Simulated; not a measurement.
# Charge state −1 of N_F in Rb2LiAlF6 (Fm-3m), part 2 of 2

Aim: the structure, spin and electronic states of N_F in Rb2LiAlF6 (Fm-3m) with charge −1. The model is a cell of 40 host atoms with 1 F taken out and 1 N put in.

Plane-wave PAW DFT, PBEsol; relaxation and single points of a defect supercell at fixed charge in a uniform background.

So far: The starting structure; Relaxing the atoms, PBEsol.

**2. Relaxing the atoms, PBEsol (continued)**

Level of this step: plane-wave PAW DFT, PBEsol; relaxation of all atoms of a defect supercell at fixed charge in a uniform background; PAW set soft_1.

Relaxation path:

```tsv
step	energy less that of the first step (eV)	largest force component (eV/Å)
1	0.0000	2.9953
2	-0.7533	1.3091
3	-0.9681	0.4731
4	-1.0442	0.1573
5	-1.0581	0.0649
6	-1.0627	0.0579
7	-1.0641	0.0312
8	-1.0647	0.0290
9	-1.0651	0.0275
10	-1.0653	0.0251
11	-1.0654	0.0081
12	-1.0654	0.0081
```

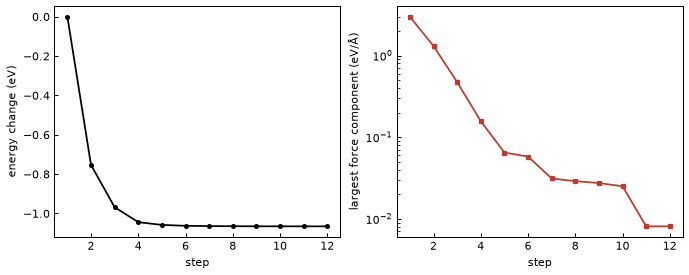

Energy and largest force along the relaxation.

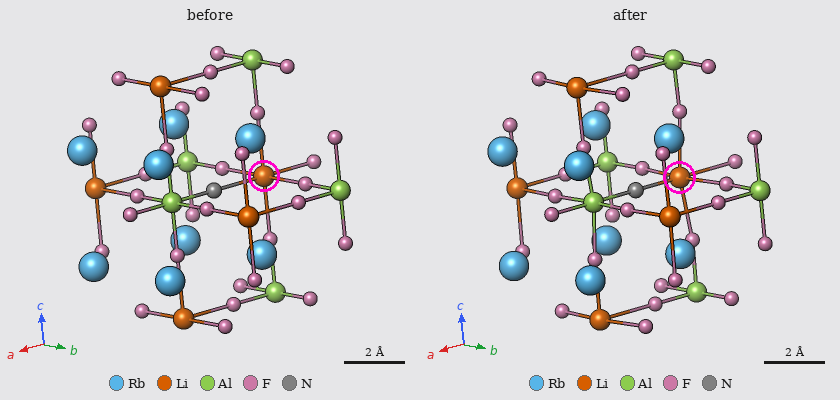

Before and after: the atoms that start within 5 Å of the centre. Li12, which moves most, is ringed if it is among them.

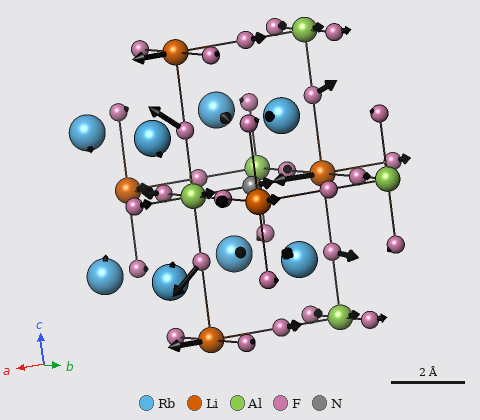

Displacements in the relaxation from the typed sites near the centre, exaggerated, the mean shift taken out; the longest in the cell stands for 0.19 Å.

The atoms that moved most (Å, from the sites as typed, ahead of the random displacement, the mean shift of all atoms taken out):

```tsv
atom	dx	dy	dz	length
Li12	0.194	0.011	0.005	0.195
F22	0.130	-0.003	0.105	0.167
F38	0.130	0.003	-0.104	0.167
Li10	0.153	-0.009	-0.001	0.153
F24	-0.092	0.001	-0.035	0.098
F40	-0.092	-0.001	0.033	0.098
F30	0.042	0.072	-0.006	0.083
F33	0.041	-0.069	0.005	0.081
```

The relaxed structure:

```xyz
40
Lattice="8.0677 0.0000 0.0000 0.0000 8.0677 0.0000 0.0000 0.0000 8.0677" Properties=species:S:1:pos:R:3 pbc="T T T"
Rb    2.0023    2.0099    6.0202
Rb    2.0010    6.0516    2.0384
Rb    6.0493    2.0760    2.0212
Rb    6.0497    5.9888    6.0442
Rb    2.0003    2.0113    2.0418
Rb    1.9981    6.0502    6.0201
Rb    6.0446    2.0873    6.0236
Rb    6.0456    5.9716    2.0320
Li   -0.0722   -0.0056    4.0281
Li    0.1422    4.0220   -0.0042
Li    4.0957   -0.0021   -0.0001
Li    4.2175    4.0418    4.0348
Al   -0.0285   -0.0011   -0.0030
Al   -0.0717    4.0319    4.0303
Al    4.0336   -0.0048    4.0298
Al    3.9729    4.0300   -0.0044
F     1.8096   -0.0009   -0.0032
F     1.7731    4.0317    4.0306
F     5.8708   -0.0058    4.0294
F     5.7931    4.0296   -0.0049
F    -0.0288   -0.0021    1.8320
F     0.1192    4.0275    5.9742
F     4.0372   -0.0041    5.8753
F     3.9315    4.0317    1.8003
F     2.1928   -0.0050    4.0294
F     2.1349    4.0298   -0.0046
F     6.1986   -0.0004   -0.0029
N     6.1474    4.0327    4.0310
F    -0.0152    1.8279   -0.0048
F     0.0311    5.9413    4.0247
F     4.0059    1.8049    4.0302
F     3.9827    5.8833   -0.0033
F     0.0300    2.1228    4.0356
F    -0.0156    6.2392   -0.0016
F     3.9828    2.1773   -0.0050
F     4.0052    6.2517    4.0291
F    -0.0289   -0.0003    6.2297
F     0.1193    4.0344    2.0872
F     4.0377   -0.0059    2.1833
F     3.9311    4.0304    6.2584
```

The largest force component ends at 0.0081 eV/Å, within the tolerance of 0.01 eV/Å. The energy fell by 1.07 eV, counted from the randomly displaced start.

Neighbours of N28 at the end:

```tsv
atom	distance (Å)
Al14	1.849
Li12	1.930
F30	2.730
F33	2.730
Rb7	2.787
Rb8	2.787
Rb3	2.807
Rb4	2.809
F22	2.817
F38	2.818
```

**3. Single point**

This run also reports how far each state near the gap is spread, and the spin density at the nuclei.

qm1_M1.point/input.yaml reads:

```yaml
crystal:
  checkpoint: "../qm1_M1.relax.run"
  host: checkpoint
total_charge: -1
basis:
  ecutwfc: 420
  xc_grid: 2
hamiltonian:
  xc: pbesol
  pseudopotentials: { kind: paw, paw: { folder: soft_1 }, xc_functional: pbe }
kpoints:
  mp_grid: { grid: [1, 1, 1], shift: [0.25, 0.25, 0.25] }
magnetization:
  spin_polarized: true
  initial_magnetization: 1
  spin_locking: { lock_magnetization: hard }
scf:
  occupations: { method: fermi_dirac, width: 0.01 }
  max_iter: 80
output:
  forces: true
  eigenvalues: true
  charged_corrections:
    epsilon: 2.22
    static_epsilon: 10.83
    defect_position: [0.772082, 0.5, 0.5]
  eigenstates: { localisation: true }
  populations: true
  efg: {}
checkpoint:
  read: "../qm1_M1.relax.run"
  write: "../qm1_M1.point.run"
  compress: false
  write_wavefunctions: false
  write_every: 100000
```

On the command line:

```sh
$ dft run input.yaml --threads 4 --pin off --max-ram 15073MiB --backend cpu --events-out ev --progress --plain --runs-dir out
```

Numbers of over 12 decimals in the logs are rounded to 6 here.

The program printed:

```text
[...]
crystal.checkpoint: the structure is that of <dir>, a `relax` run, at its step 12: its result, under pbesol at a charge of -1 e; 40 atoms read, 0 with a starting moment; crystal.structure_sha256 for this input is
Rb: output.efg is read without spin–orbit coupling, which moves field gradients at and beside such atoms by some per cent and up to a factor of two; PAW files take it under magnetization.noncollinear and magnetization.spin_orbit
[...]
Crystal: 40 atoms, lattice volume = 525.117 Å³
Basis set: ecut = 420 eV, 10251 PW (Γ), exchange–correlation on 108×108×108 points (8 copies of the dense FFT grid, shifted against one another)
Bands: 172, of which v1, the nominal top of the filled ones, is band 132 counted from 1 (131 counted from 0)
Symmetry: 1 space group operations
[...]
k-points: 1
[...]
Starting moments: Σ|m| = 1 μB on 40 of 40 sites; this step starts from the density that it was given
[...]
SCF iter   2: F=-47483.616904 eV  HF=-47483.616904 eV  |F-HF|=5.24e-10  |Δ(HF+E_count)|=  4.80e-10  Δρ=9.54e-7 (↑1.99e-7 ↓9.54e-7)  dr2=2.78e-9  dr2_m=1.30e-9  M=1.000 μB ∫|m|=1.073 μB  ethr=1.49e-12  ⟨swp⟩=2.0  Hψ=551  notcnv=0
SCF 1 converged in 2 iterations: F = -47483.616904 eV  dr2 = 2.78e-9
[...]
SCF converged after 2 iterations
Magnetization: 1.0000 μB (132.0000 up, 131.0000 down)
Absolute magnetization: 1.0732 μB (∫|ρ↑−ρ↓|, with the PAW one-centre terms)
[...]
Per-site moments (μB) at R_I (Å): [(2.8833806172827835e-5, 1.138600), (4.9347526758615094e-5, 1.138120), (0.00508657, 1.157772), [... 37 left out ...]
Free energy (F): -47483.616904 eV
[...]
Internal energy: -47483.616904 eV  (E = F + TS)
E sigma→0 (E₀):  -47483.616904 eV
Fermi energy:    7.337127 (↑ 8.677515, ↓ 7.337127) eV
[...]
--- Forces (eV/Å), atoms counted from 1 ---
  atom   1  Rb    -0.00182401     0.00353860     0.00027271
  atom   2  Rb    -0.00086246    -0.00227405    -0.00025875
  [... 1 atom left out ...]
  atom   4  Rb     0.00227553     0.00157081    -0.00184819
  [... 2 atoms left out ...]
  atom   7  Rb     0.00192207    -0.00131491    -0.00177419
  atom   8  Rb     0.00063006     0.00143739     0.00160717
  [... 3 atoms left out ...]
  atom  12  Li    -0.00277369    -0.00124003     0.00164830
  [... 1 atom left out ...]
  atom  14  Al     0.00810109    -0.00043058     0.00052613
  [... 7 atoms left out ...]
  atom  22  F      0.00043265     0.00093682    -0.00243068
  [... 5 atoms left out ...]
  atom  28  N     -0.00383386     0.00050718    -0.00114211
  [... 1 atom left out ...]
  atom  30  F     -0.00054792    -0.00156179     0.00119886
  [... 2 atoms left out ...]
  atom  33  F      0.00000184     0.00091639    -0.00154621
  [... 4 atoms left out ...]
  atom  38  F      0.00032456    -0.00135098     0.00245550
  [... 2 atoms left out ...]
  max |Σ_I F_I| component: 3.66e-5 eV/Å
--- PAW observables at the nuclei: V_zz in 10²¹ V/m², potentials from the cell's mean, atoms counted from 1 ---
  [... 6 lines on atoms farther from the defect left out ...]
  atom   4  Rb V_zz =    -3.524639   η = 0.0906   by run symmetry: allowed
            electrostatic potential = -5307.065369 V   contact ρ = 372729.276935 e/Å³   contact ρ_s (e/Å³): all electrons +0.186511, valence +0.186282
  [... 4 lines on atoms farther from the defect left out ...]
  atom   7  Rb V_zz =    -2.438682   η = 0.0476   by run symmetry: allowed
[...]
atom   8  Rb V_zz =    -2.433126   η = 0.2150   by run symmetry: allowed
[...]
atom  12  Li V_zz =    -0.324197   η = 0.1939   by run symmetry: allowed
[...]
atom  14  Al V_zz =    -5.153723   η = 0.0351   by run symmetry: allowed
[...]
atom  22  F  V_zz =    +7.024579   η = 0.2481   by run symmetry: allowed
[...]
atom  28  N  V_zz =   +12.849662   η = 0.2503   by run symmetry: allowed
[...]
atom  30  F  V_zz =    +7.046680   η = 0.0926   by run symmetry: allowed
[...]
atom  33  F  V_zz =    +7.035807   η = 0.0761   by run symmetry: allowed
[...]
atom  38  F  V_zz =    +7.018027   η = 0.2497   by run symmetry: allowed
[...]
--- Charged-cell corrections in eV (Makov–Payne, q = -1.000 e, ε = 2.220 of the electrons, 10.830 with the ions) ---
[...]
E_corr1          = +1.140569  (monopole, q²α_M/2εL)
  F Makov-Payne    = n/a  (the rows are of the electrons' constant alone; dft place-levels tells what screens the charge)
[...]
--- Band table (eV) ---
[...]
--- Löwdin populations: 40 sites ---
  site symbol       q [e]    m [muB]
     0     Rb      8.0813     0.0001
     1     Rb      8.0821    -0.0001
  [... 1 atom left out ...]
     3     Rb      8.0852     0.0033
  [... 2 atoms left out ...]
     6     Rb      8.0783     0.0086
     7     Rb      8.0782     0.0087
  [... 3 atoms left out ...]
    11     Li      2.2361    -0.0042
  [... 1 atom left out ...]
    13     Al      1.8842    -0.0026
  [... 7 atoms left out ...]
    21      F      7.6277    -0.0003
  [... 5 atoms left out ...]
    27      N      6.0670     0.9428
  [... 1 atom left out ...]
    29      F      7.6159     0.0115
  [... 2 atoms left out ...]
    32      F      7.6157     0.0119
  [... 4 atoms left out ...]
    37      F      7.6278    -0.0004
  [... 2 atoms left out ...]
  spilling = 0.005459 (of n_electrons = 263.000000)
```

The job ended after 13 s (4 threads of Arm Neoverse V1, shared host; peak memory 1.2 GiB).

States next to the filling edge at the first k-point, on the run's own zero (eigenstates.tsv). The participation number counts the atoms that a state is spread over, of 40; bands count from 0.

```tsv
spin	band	energy (eV)	occupation	participation	largest share on	share
down	125	2.245	1.00	10.7	F24	0.14
down	126	2.357	1.00	4.0	F18	0.42
down	127	2.406	1.00	5.5	F38	0.25
down	128	2.530	1.00	3.6	F18	0.41
down	129	5.654	1.00	2.1	N28	0.67
down	130	7.063	1.00	1.6	N28	0.78
down	131	7.612	0.00	1.7	N28	0.76
down	132	10.765	0.00	38.8	Li11	0.04
down	133	12.101	0.00	33.0	Al13	0.05
down	134	12.161	0.00	35.0	F35	0.04
down	135	12.220	0.00	33.1	Li11	0.06
up	126	2.343	1.00	4.1	F18	0.43
up	127	2.402	1.00	5.5	F38	0.25
up	128	2.530	1.00	3.6	F18	0.41
up	129	5.206	1.00	2.1	N28	0.68
up	130	5.487	1.00	1.5	N28	0.81
up	131	6.607	1.00	1.6	N28	0.79
up	132	10.748	0.00	38.8	Li11	0.04
up	133	12.093	0.00	32.9	Al13	0.06
up	134	12.135	0.00	34.8	F35	0.04
up	135	12.207	0.00	33.0	Li11	0.06
up	136	12.545	0.00	32.9	Li11	0.07
```

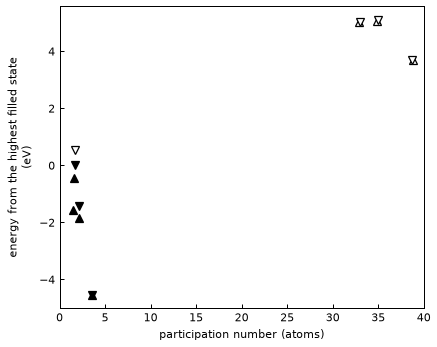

States next to the filling edge at the first k-point: energy against spread. Filled marks are occupied, open marks empty; triangles up and down are the spins.

Under PBEsol at one point at (¼, ¼, ¼), the highest filled state is spin down, spread over 2 of 40 atoms, and the lowest empty one, 0.55 eV above it, is spin down, spread over 2 of 40 atoms.

Löwdin populations of the atoms near the centre, and their excess over far atoms of the same element, which can also hold differences between inequivalent host sites (the log counts sites from 0):

```tsv
atom	distance from the centre (Å)	electrons	excess
N28	0.08	6.067	-
Al14	1.77	1.884	0.173
Li12	2.01	2.236	0.032
F30	2.67	7.616	0.009
F33	2.67	7.616	0.009
F22	2.76	7.628	0.021
F38	2.76	7.628	0.021
Rb7	2.79	8.078	-0.004
```

The largest moments in the atoms' spheres: N28 0.58, F33 0.01, F30 0.01, Rb7 0.01, Rb8 0.01, Rb3 0.01 μB.

Isotropic hyperfine couplings from the contact spin densities (Fermi contact term with core polarisation, no dipolar part), the largest:

```tsv
atom	isotope	distance from the centre (Å)	contact spin density (e/Å³)	A (MHz)
F30	19F	2.67	0.0983	61.3
F33	19F	2.67	0.0947	59.0
Al14	27Al	1.77	-0.332	-57.4
Rb7	85Rb	2.79	0.565	36.2
Rb8	85Rb	2.79	0.558	35.8
F22	19F	2.76	-0.0388	-24.2
F31	19F	3.15	0.0367	22.9
F38	19F	2.76	-0.0363	-22.6
F36	19F	3.14	0.0338	21.1
Rb3	85Rb	2.81	0.188	12.0
```

**4. A series in cutoff**

qm1_M1.s0/input.yaml, as its differences from qm1_M1.point/input.yaml of step 3:

```diff
@@ -5,3 +5,3 @@
 basis:
-  ecutwfc: 420
+  ecutwfc: 250
   xc_grid: 2
@@ -26,8 +26,4 @@
     defect_position: [0.772082, 0.5, 0.5]
-  eigenstates: { localisation: true }
-  populations: true
-  efg: {}
 checkpoint:
-  read: "../qm1_M1.relax.run"
-  write: "../qm1_M1.point.run"
+  write: "../qm1_M1.s0.run"
   compress: false
```

Single points on the same structure, on Arm Neoverse V1, shared host:

```tsv
setting	threads	energy less the last (eV)	largest force (eV/Å)	SCF cycles	time	peak memory (GiB)
250	4	47.6434	0.356	15	11 s	0.73
300	4	10.0281	0.117	15	13 s	0.86
350	4	1.8408	0.035	15	16 s	0.98
460	4	0.0395	0.007	15	22 s	1.3
700	4	0.0116	0.008	15	39 s	2.2
800	4	0.0000	0.008	15	48 s	2.6
```

From the caveats of place-levels on the PBEsol run of this state at one point at (¼, ¼, ¼), each cut to its opening words:

- charge −1 (1 μB): its displacements don't fall off away from the defect: farther atoms stand 0.021 Å off the host's places
- charge −1 (1 μB): flagged: stability check not made

**5. What came out**

| Item | Value |
| --- | --- |
| charge | −1 |
| total moment | 1.00 μB, locked in the input |
| energy gained in the first finished relaxation of this state as set up | 1.07 eV, from the randomly displaced start |
| largest displacement from the ideal sites | 0.19 Å |
| neighbours of N28 | Al 1.85, Li 1.93, F 2.73, F 2.73, Rb 2.79, Rb 2.79, Rb 2.81, Rb 2.81, F 2.82, F 2.82 Å |
| correction by place-levels, image charge and alignment (PBEsol) | 0.28 eV |
| move of N28 off its site | 0.07 Å |
| highest filled state at the first k-point | spin down, spread over 2 of 40 atoms |
| lowest empty state at the first k-point | 0.55 eV above it, spin down, spread over 2 of 40 atoms |
| largest moment in an atom's sphere | 0.58 μB on N28 |
| largest contact hyperfine coupling | 61 MHz (19F, F30) |

In words: At charge −1 the cell relaxes by 1.07 eV from its start (a figure that depends in part on that start) in its first finished relaxation; after the last one (PBEsol) atoms stand up to 0.19 Å from the ideal sites; at the first k-point the highest filled state is spread over 2 of 40 atoms and the lowest empty one lies 0.55 eV above it. place-levels (PBEsol) holds charge −1 at 1 μB, and puts (0/−1) at 4.49 eV and (−1/−2) at 6.11 eV above the valence top, with a gap of 7.52 eV. The energy fell by 1.065 eV from the randomly displaced start; against the sites as typed, Li12 ends farthest off, by 0.19 Å, once the mean shift is taken out. Against a neutral run at the same places, place-levels reads the difference in charge as narrow (1.21 Å where it is widest against the cell, wide from 1.40 Å); the carrier so read can be that of either run. What this leaves open: one k-point off the zone centre stands for the whole zone; the images are only 8.1 Å apart; PBEsol makes the gap too small and tends to spread out bound carriers.

[Logs are printed without paths, hosts, clocks, repeated set-up lines and the standing remarks that a program may print on its own settings, such as how far it seeks lower states.]

[Hosts, paths, dates, database ids (printed as entryN), source tags and the programs' standing remarks are cut or masked in the printed files.]

[A defect's name tells the site on which it was built; relaxed atoms can leave that site.]

[For some hosts the program warned that the k-mesh of the response run may be too coarse for force constants and the static dielectric constant; such warnings are not shown here.]
